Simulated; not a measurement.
# FeCo3: convergence and cost

The task, for FeCo3: see how the k-point mesh on the displaced cell moves the results.

Method: DFT PBE, scalar-relativistic, plane waves, PAW.

1 further run of the same task is left out (set aside as unsound or not needed).

**1. The starting structure**

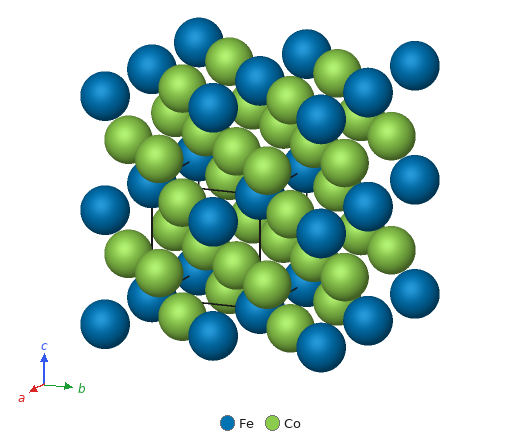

Start, viewed slightly off an axis; iron blue, cobalt green. 2×2×2 cells are drawn. Atoms on the faces are drawn again on the opposite ones.

Structure file:

```cif
data_structure
_symmetry_space_group_name_H-M 'Pm-3m'
_symmetry_Int_Tables_number 221
_cell_length_a 3.5357
_cell_length_b 3.5357
_cell_length_c 3.5357
_cell_angle_alpha 90.000
_cell_angle_beta 90.000
_cell_angle_gamma 90.000
_cell_volume 44.20
loop_
_atom_site_label
_atom_site_type_symbol
_atom_site_symmetry_multiplicity
_atom_site_Wyckoff_symbol
_atom_site_fract_x
_atom_site_fract_y
_atom_site_fract_z
_atom_site_occupancy
Fe1 Fe 1 a 0.00000 0.00000 0.00000 1
Co1 Co 3 c 0.50000 0.50000 0.00000 1
```

Source of the structure: the Materials Project (structure only). It is taken as it stands there.

**2. The base input**

File input.yaml:

```yaml
crystal:
  lattice:
    - [3.53570262, 0.0, 0.0]
    - [0.0, 3.53570262, 0.0]
    - [0.0, 0.0, 3.53570262]
  atoms:
    - { symbol: Fe, position: [0.0, 0.0, 0.0], spin: 2.92 }
    - { symbol: Co, position: [0.5, 0.5, 0.0], spin: 1.9 }
    - { symbol: Co, position: [0.5, 0.0, 0.5], spin: 1.9 }
    - { symbol: Co, position: [0.0, 0.5, 0.5], spin: 1.9 }
basis:
  ecutwfc: 420
kpoints:
  mp_grid: { grid: [12, 12, 12] }
hamiltonian:
  xc: pbe
scf:
  occupations: { method: gaussian, width: 0.1 }
output:
  forces: true
  stress: true
  eigenvalues: true
  populations: true
  write_density: true
  write_potential: true
  elf: true
  volumetric_format: npy
magnetization:
  spin_polarized: true
```

It was run beforehand and gave: -4964.7224 eV/atom at zero smearing, pressure 1.57 GPa, largest force 0.000 eV/Å, no gap on the mesh, site moments Fe +2.61, Co +1.68 (×3) μB, in 14 SCF cycles and 29 s.

The runs on the displaced cell use a copy made earlier, with the atoms moved and the axes strained (about 1 %) at random, so that forces and shear stress do not vanish.

**3. K-point mesh on the displaced cell set to 1×1×1**

File input.yaml:

```yaml
crystal:
  lattice:
    - [3.5721540735, -0.0275255438, -0.0181245131]
    - [-0.0275255438, 3.5689489459, -0.0232513138]
    - [-0.0181245131, -0.0232513138, 3.507546981]
  atoms:
    - { symbol: Fe, position: [0.0260725471, 0.0326027914, -0.0477834004], spin: 2.67 }
    - { symbol: Co, position: [0.4579454134, 0.4883795985, -0.0513251958], spin: 1.78 }
    - { symbol: Co, position: [0.5097400828, -0.0474838799, 0.5185504739], spin: 1.78 }
    - { symbol: Co, position: [0.0107045508, 0.4478103975, 0.4990532067], spin: 1.75 }
basis:
  ecutwfc: 420
kpoints:
  mp_grid: { grid: [1, 1, 1] }
hamiltonian:
  xc: pbe
scf:
  occupations: { method: gaussian, width: 0.1 }
output:
  forces: true
  stress: true
  eigenvalues: true
  populations: true
magnetization:
  spin_polarized: true
```

The run is started by

```sh
dft run input.yaml --threads 1 --pin off --max-ram 2560MiB --backend cpu --events-out ev --progress --plain --runs-dir out
```

Standard output:

```text
Warning: RAYON_NUM_THREADS=1 ignored (pool sized by the plan → 1); use --threads N
Engine: dft, aarch64-unknown-linux-gnu
Pseudopotentials: kind: paw
Pseudopotential: Fe, paw, valence charge 16, recommended cutoff 420 eV (normal), Fe.paw
Pseudopotential: Co, paw, valence charge 17, recommended cutoff 420 eV (normal), Co.paw
Functional definition: PBE
  parameter kappa = 0.804
  parameter beta = 0.06672455060314922
  exchange = pbe_x(kappa = kappa, mu = beta*pi^2/3)
  correlation = pbe_c(beta = beta)
Crystal: 4 atoms, lattice volume = 44.711 Å³
Basis set: ecut = 420 eV, 877 PW (Γ), exchange–correlation on 48×48×48 points (8 copies of the dense FFT grid, shifted against one another)
Bands: 45, of which v1, the nominal top of the filled ones, is band 34 counted from 1 (33 counted from 0)
Symmetry: 1 space group operations
Space group: P1 (ITA 1), of the structure as read, at distance tolerance 3.5e-5 Å
Magnetic group: BNS 1.1 (UNI 1), of the structure as read, at distance tolerance 3.5e-5 Å
k-points: 1
Non-local potential: Fe, projectors of the file, l = 0: 3, l = 1: 2, l = 2: 3, l = 3: 1
Non-local potential: Co, projectors of the file, l = 0: 3, l = 1: 2, l = 2: 3, l = 3: 1
PAW form: soft (Blöchl's): semilocal exchange-correlation on the pseudo side does not see the compensation charge
PAW one-centre angular grid: Fe, 590 points (default); XC on 64 Gauss nodes
PAW one-centre angular grid: Co, 590 points (default); XC on 64 Gauss nodes
Initial density: superposition of atomic densities (chi_scale 0.1, normalization cell)
Starting moments: Σ|m| = 7.98 μB on 4 of 4 sites
Initial wavefunctions: pseudopotential atomic-orbital guess
Functional: x = pbe(κ = 0.804, μ = 0.2195149727645171), c = pbe(β = 0.06672455060314922)
SCF iter   1: F=—  HF=-19849.032464 eV  |F-HF|=—  |Δ(HF+E_count)|=         —  Δρ=1.51e-1 (↑7.08e-2 ↓1.51e-1)  dr2=2.85e0  dr2_m=4.51e0  M=8.995 μB ∫|m|=9.502 μB  β_m=0.30  ethr=3.10e-3  ⟨swp⟩=8.0  Hψ=322  notcnv=0  defer=2
Mixer restart at iter 1: flushing history
preconditioner: auto → Resta (q_TF=auto, 2.919 Å⁻¹)  ε∞=17.2  [insulator: Δε(μ)=0.374 eV  Ē_g=8.152 eV  σ=0.100 eV  W_gap=0.99  n_scr=18 (ndim 8)  ℏωp=32.9 eV  f_vac=0.000  D(μ)=0.48/eV (n_scr^D=0)  ε∞_Penn≈17.2]
spin=Collinear: Resta preconditioning applied to the charge; magnetization (m = ρ↑ − ρ↓) channel mixes plain (no charge-response kernel on spin).
SCF iter   2: F=—  HF=-19848.583995 eV  |F-HF|=—  |Δ(HF+E_count)|=   4.48e-1  Δρ=6.75e-2 (↑6.75e-2 ↓5.86e-2)  dr2=5.50e-1  dr2_m=1.50e0  M=8.697 μB ∫|m|=9.254 μB  β_m=0.42  ethr=3.10e-3  ⟨swp⟩=2.0  Hψ=137  notcnv=0  defer=6
SCF iter   3: F=—  HF=-19852.000671 eV  |F-HF|=—  |Δ(HF+E_count)|=    3.42e0  Δρ=2.67e-2 (↑2.67e-2 ↓2.56e-2)  dr2=6.71e-1  dr2_m=1.09e-1  M=7.707 μB ∫|m|=8.676 μB  β_m=0.54  ethr=8.22e-4  ⟨swp⟩=3.0  Hψ=164  notcnv=0  defer=6
SCF iter   4: F=—  HF=-19853.785982 eV  |F-HF|=—  |Δ(HF+E_count)|=    1.79e0  Δρ=4.77e-2 (↑2.53e-2 ↓4.77e-2)  dr2=1.30e0  dr2_m=1.69e-1  M=7.001 μB ∫|m|=8.444 μB  β_m=0.47  ethr=8.22e-4  ⟨swp⟩=2.0  Hψ=121  notcnv=0  defer=7
SCF iter   5: F=—  HF=-19854.849855 eV  |F-HF|=—  |Δ(HF+E_count)|=    1.06e0  Δρ=3.08e-2 (↑1.93e-2 ↓3.08e-2)  dr2=3.30e-1  dr2_m=1.43e-1  M=7.000 μB ∫|m|=8.742 μB  β_m=0.52  ethr=8.22e-4  ⟨swp⟩=3.0  Hψ=183  notcnv=0  defer=7
SCF iter   6: F=—  HF=-19854.871687 eV  |F-HF|=—  |Δ(HF+E_count)|=   2.18e-2  Δρ=3.95e-2 (↑1.58e-2 ↓3.95e-2)  dr2=1.84e-1  dr2_m=2.67e-1  M=7.000 μB ∫|m|=8.750 μB  β_m=0.76  ethr=4.93e-4  ⟨swp⟩=2.5  Hψ=167  notcnv=0  defer=7
SCF iter   7: F=—  HF=-19854.956387 eV  |F-HF|=—  |Δ(HF+E_count)|=   8.47e-2  Δρ=1.52e-2 (↑7.34e-3 ↓1.52e-2)  dr2=3.00e-2  dr2_m=4.17e-2  M=7.000 μB ∫|m|=8.644 μB  β_m=0.88  ethr=2.74e-4  ⟨swp⟩=2.0  Hψ=137  notcnv=0  defer=7
SCF iter   8: F=—  HF=-19854.989497 eV  |F-HF|=—  |Δ(HF+E_count)|=   3.31e-2  Δρ=4.74e-3 (↑2.45e-3 ↓4.74e-3)  dr2=8.10e-3  dr2_m=3.07e-3  M=7.000 μB ∫|m|=8.545 μB  β_m=0.81  ethr=4.47e-5  ⟨swp⟩=2.0  Hψ=173  notcnv=0  defer=7
SCF iter   9: F=—  HF=-19854.989590 eV  |F-HF|=—  |Δ(HF+E_count)|=   9.30e-5  Δρ=3.20e-3 (↑1.86e-3 ↓3.20e-3)  dr2=4.12e-3  dr2_m=1.17e-3  M=7.000 μB ∫|m|=8.552 μB  β_m=0.68  ethr=1.21e-5  ⟨swp⟩=2.0  Hψ=158  notcnv=0  defer=7
SCF iter  10: F=—  HF=-19854.990020 eV  |F-HF|=—  |Δ(HF+E_count)|=   4.30e-4  Δρ=5.17e-4 (↑3.27e-4 ↓5.17e-4)  dr2=1.61e-4  dr2_m=2.12e-5  M=7.000 μB ∫|m|=8.561 μB  β_m=0.84  ethr=6.15e-6  ⟨swp⟩=2.0  Hψ=114  notcnv=0  defer=7
SCF iter  11: F=—  HF=-19854.990060 eV  |F-HF|=—  |Δ(HF+E_count)|=   4.09e-5  Δρ=4.00e-4 (↑1.32e-4 ↓4.00e-4)  dr2=8.95e-5  dr2_m=8.92e-6  M=7.000 μB ∫|m|=8.560 μB  β_m=0.88  ethr=2.41e-7  ⟨swp⟩=2.0  Hψ=141  notcnv=0  defer=7
SCF iter  12: F=—  HF=-19854.990054 eV  |F-HF|=—  |Δ(HF+E_count)|=   5.98e-6  Δρ=2.25e-4 (↑1.15e-4 ↓2.25e-4)  dr2=2.97e-5  dr2_m=1.55e-6  M=7.000 μB ∫|m|=8.559 μB  β_m=0.70  ethr=1.34e-7  ⟨swp⟩=2.0  Hψ=118  notcnv=0  defer=7
SCF iter  13: F=—  HF=-19854.990052 eV  |F-HF|=—  |Δ(HF+E_count)|=   2.73e-6  Δρ=6.56e-5 (↑3.91e-5 ↓6.56e-5)  dr2=1.95e-6  dr2_m=2.50e-7  M=7.000 μB ∫|m|=8.560 μB  β_m=0.81  ethr=4.43e-8  ⟨swp⟩=2.0  Hψ=118  notcnv=0  defer=7
SCF iter  14: F=—  HF=-19858.644188 eV  |F-HF|=—  |Δ(HF+E_count)|=         —  Δρ=2.96e-1 (↑2.96e-1 ↓2.95e-1)  dr2=2.10e-2  dr2_m=3.58e1  M=1.000 μB ∫|m|=5.023 μB  β_m=1.00  ethr=2.91e-9  ⟨swp⟩=2.0  Hψ=139  notcnv=0  defer=7
Mixer restart at iter 14: flushing history
SCF iter  15: F=—  HF=-19853.780933 eV  |F-HF|=—  |Δ(HF+E_count)|=    4.86e0  Δρ=3.79e-2 (↑1.55e-2 ↓3.79e-2)  dr2=1.86e-1  dr2_m=2.88e-1  M=1.000 μB ∫|m|=5.106 μB  β_m=0.81  ethr=7.46e-5  ⟨swp⟩=4.0  Hψ=221  notcnv=0  defer=7
SCF iter  16: F=—  HF=-19853.830992 eV  |F-HF|=—  |Δ(HF+E_count)|=   5.01e-2  Δρ=2.41e-2 (↑2.41e-2 ↓4.44e-3)  dr2=1.32e-1  dr2_m=5.05e-2  M=1.000 μB ∫|m|=5.090 μB  β_m=0.86  ethr=7.46e-5  ⟨swp⟩=2.5  Hψ=188  notcnv=0  defer=10
SCF iter  17: F=—  HF=-19853.860261 eV  |F-HF|=—  |Δ(HF+E_count)|=   2.93e-2  Δρ=2.38e-2 (↑1.02e-2 ↓2.38e-2)  dr2=2.85e-1  dr2_m=2.24e-2  M=1.000 μB ∫|m|=5.107 μB  β_m=0.71  ethr=7.46e-5  ⟨swp⟩=3.0  Hψ=175  notcnv=0  defer=10
SCF iter  18: F=—  HF=-19853.796848 eV  |F-HF|=—  |Δ(HF+E_count)|=   6.34e-2  Δρ=3.69e-3 (↑3.69e-3 ↓3.02e-3)  dr2=6.02e-3  dr2_m=2.49e-3  M=1.000 μB ∫|m|=5.109 μB  β_m=0.85  ethr=7.46e-5  ⟨swp⟩=2.5  Hψ=187  notcnv=0  defer=10
SCF iter  19: F=—  HF=-19853.801290 eV  |F-HF|=—  |Δ(HF+E_count)|=         —  Δρ=3.33e-3 (↑3.33e-3 ↓2.65e-3)  dr2=7.34e-3  dr2_m=5.43e-4  M=1.000 μB ∫|m|=5.116 μB  ethr=8.99e-6  ⟨swp⟩=2.0  Hψ=169  notcnv=0  defer=10
Mixer restart at iter 19: flushing history
SCF iter  20: F=—  HF=-19854.990053 eV  |F-HF|=—  |Δ(HF+E_count)|=         —  Δρ=1.84e-4 (↑4.51e-5 ↓1.84e-4)  dr2=1.65e-5  dr2_m=2.17e-6  M=7.000 μB ∫|m|=8.560 μB  β_m=0.85  ethr=2.91e-9  ⟨swp⟩=3.5  Hψ=244  notcnv=0  defer=7
SCF iter  21: F=—  HF=-19854.990056 eV  |F-HF|=—  |Δ(HF+E_count)|=   2.18e-6  Δρ=2.59e-4 (↑1.49e-4 ↓2.59e-4)  dr2=4.07e-5  dr2_m=1.57e-6  M=7.000 μB ∫|m|=8.559 μB  β_m=0.60  ethr=2.91e-9  ⟨swp⟩=2.5  Hψ=177  notcnv=0  defer=7  recentre
SCF iter  22: F=—  HF=-19854.990052 eV  |F-HF|=—  |Δ(HF+E_count)|=   3.45e-6  Δρ=3.37e-5 (↑5.54e-6 ↓3.37e-5)  dr2=3.72e-7  dr2_m=1.33e-7  M=7.000 μB ∫|m|=8.560 μB  β_m=0.54  ethr=2.91e-9  ⟨swp⟩=2.5  Hψ=158  notcnv=0  defer=7
SCF iter  23: F=—  HF=-19854.990052 eV  |F-HF|=—  |Δ(HF+E_count)|=   6.43e-8  Δρ=2.84e-5 (↑6.08e-6 ↓2.84e-5)  dr2=3.32e-7  dr2_m=6.76e-8  M=7.000 μB ∫|m|=8.560 μB  β_m=0.77  ethr=5.55e-10  ⟨swp⟩=1.0  Hψ=90  notcnv=0  defer=7
SCF iter  24: F=—  HF=-19854.990052 eV  |F-HF|=—  |Δ(HF+E_count)|=   6.98e-8  Δρ=2.29e-5 (↑5.92e-6 ↓2.29e-5)  dr2=2.72e-7  dr2_m=3.76e-8  M=7.000 μB ∫|m|=8.560 μB  β_m=0.70  ethr=4.96e-10  ⟨swp⟩=1.5  Hψ=96  notcnv=0  defer=7
SCF iter  25: F=—  HF=-19854.990052 eV  |F-HF|=—  |Δ(HF+E_count)|=   8.58e-9  Δρ=1.02e-5 (↑1.93e-6 ↓1.02e-5)  dr2=5.74e-8  dr2_m=9.20e-9  M=7.000 μB ∫|m|=8.560 μB  β_m=0.71  ethr=4.06e-10  ⟨swp⟩=1.5  Hψ=98  notcnv=0  defer=7
SCF iter  26: F=-19854.990052 eV  HF=-19854.990052 eV  |F-HF|=1.96e-8  |Δ(HF+E_count)|=  8.80e-10  Δρ=6.84e-6 (↑1.75e-6 ↓6.84e-6)  dr2=2.26e-8  dr2_m=3.60e-9  M=7.000 μB ∫|m|=8.560 μB  ethr=8.56e-11  ⟨swp⟩=7.0  Hψ=377  notcnv=0
SCF 1 converged in 26 iterations: F = -19854.990052 eV  dr2 = 2.26e-8
SCF converged after 26 iterations
Magnetization: 7.0000 μB (37.0000 up, 30.0000 down)
Absolute magnetization: 8.5708 μB (∫|ρ↑−ρ↓|, with the PAW one-centre terms)
Spin contamination: 0.4492 ħ² per cell (⟨S²⟩ above its minimum at these occupations)
Per-site moments (μB) at R_I (Å): [(2.5164928353918072, 0.9026353136228679), (1.7354185732456864, 0.9177801464800552), (1.6857326376636694, 0.9330594689074678), (1.7609104099517272, 0.9026353136228679)]
Free energy (F): -19854.990052 eV
Harris-Foulkes:  -19854.990052 eV  (|F-HF|=1.96e-8)
Internal energy: -19854.990049 eV  (E = F + TS)
E sigma→0 (E₀):  -19854.990051 eV
Entropy (-TS):   -0.000003 eV (-0.001 meV/atom)
Fermi energy:    20.479928 eV
--- Per-component energies (eV) ---
  E_band       = -893.020141
  E_kinetic    = 1727.855402
  E_local      = -11056.369601  (includes V_loc(G=0)·N_el)
  E_nonlocal   = 1630.264825
  E_hartree    = 4697.030303
  E_xc         = -592.123977
  E_vxc        = -763.610937  (∫ρ·V_xc dr)
  E_paw        = -5946.807972  (= ΣΔE_a)
  E_vpaw       = -1825.216539  (= ΣTr[D̂ρ^β])
  E_aug_tail   = 0.001110  (compensation charges beyond the density's cutoff)
  E_ewald      = -10314.840140
  E_smearing   = -0.000003  (= −TS)
  E_closure    = 0.000000  (closes the sum)
  Σ components = -19854.990052   (vs F -19854.990052, Δ=0.00e0)
--- Forces (eV/Å), atoms counted from 1 ---
  atom   1  Fe     0.03417413     1.30499951     0.41671274
  atom   2  Co    -2.11228869     1.55167455    -0.14327042
  atom   3  Co     2.82180986    -1.79721498     0.75703403
  atom   4  Co    -0.74373767    -1.05941595    -1.03055627
  max |Σ_I F_I| component: 7.99e-5 eV/Å
--- Stress (GPa, compression-positive) ---
       23.968159       7.077634       4.694137
        7.077650      43.706157      -8.527709
        4.694136      -8.527716       5.154956
  P = ⅓ Tr σ = 24.2764 GPa (242.764 kbar)
--- Band table (eV) ---
  k-point 0 ↑: bands = ["-76.4826", "-76.3456", "-76.1275", "-68.5827", "-40.0863", "-39.9314", "-39.7818", "-39.7050", "-39.6596", "-39.6141", "-39.4964", "-39.4133", "-39.2931", "-34.8824", "-34.7041", "-34.5059", "9.7368", "13.8320", "13.9212", "14.1018", "14.3117", "14.5493", "14.6157", "16.3444", "16.6129", "16.7916", "17.7921", "18.1313", "18.5523", "18.6025", "18.7280", "18.8064", "18.8535", "18.9215", "18.9931", "19.1041", "19.2208", "21.2669", "21.6730", "21.8025", "27.9117", "28.0598", "28.4693", "32.8985", "33.2952"]
  k-point 0 ↓: bands = ["-74.2981", "-74.1374", "-74.0139", "-65.5226", "-37.8758", "-37.7763", "-37.6727", "-37.5825", "-37.5211", "-37.4858", "-37.4494", "-37.3645", "-37.2917", "-31.7511", "-31.7336", "-31.6840", "9.4656", "14.6759", "14.8151", "14.9161", "15.8199", "16.0180", "16.1266", "18.3437", "18.5907", "18.7685", "19.1589", "19.5363", "19.8287", "20.1651", "20.7948", "20.9346", "21.0095", "21.2362", "21.3409", "21.5861", "21.6308", "21.7397", "21.9417", "22.0958", "28.6458", "28.8499", "29.2314", "32.8352", "33.2553"]
--- Löwdin populations: 4 sites ---
  site symbol       q [e]    m [muB]
     0     Fe     15.7709     2.5998
     1     Co     16.6617     1.7384
     2     Co     16.6728     1.7160
     3     Co     16.6205     1.7843
  spilling = 0.019016 (of n_electrons = 67.000000)
```

Wall time 3.2 s (1 thread of Arm Neoverse V2, shared host); peak memory 0.34 GiB.

Result: -4963.7475 eV/atom at zero smearing, pressure 24.28 GPa, largest force 3.430 eV/Å and a gap of 0.63 eV on the mesh. Site moments in spheres: Fe +2.52, Co +1.74, Co +1.69, Co +1.76 μB; cell moment 7.00 μB. The log warns that the state wasn't tested for a lower one.

(Part 1 of 4 ends here.)
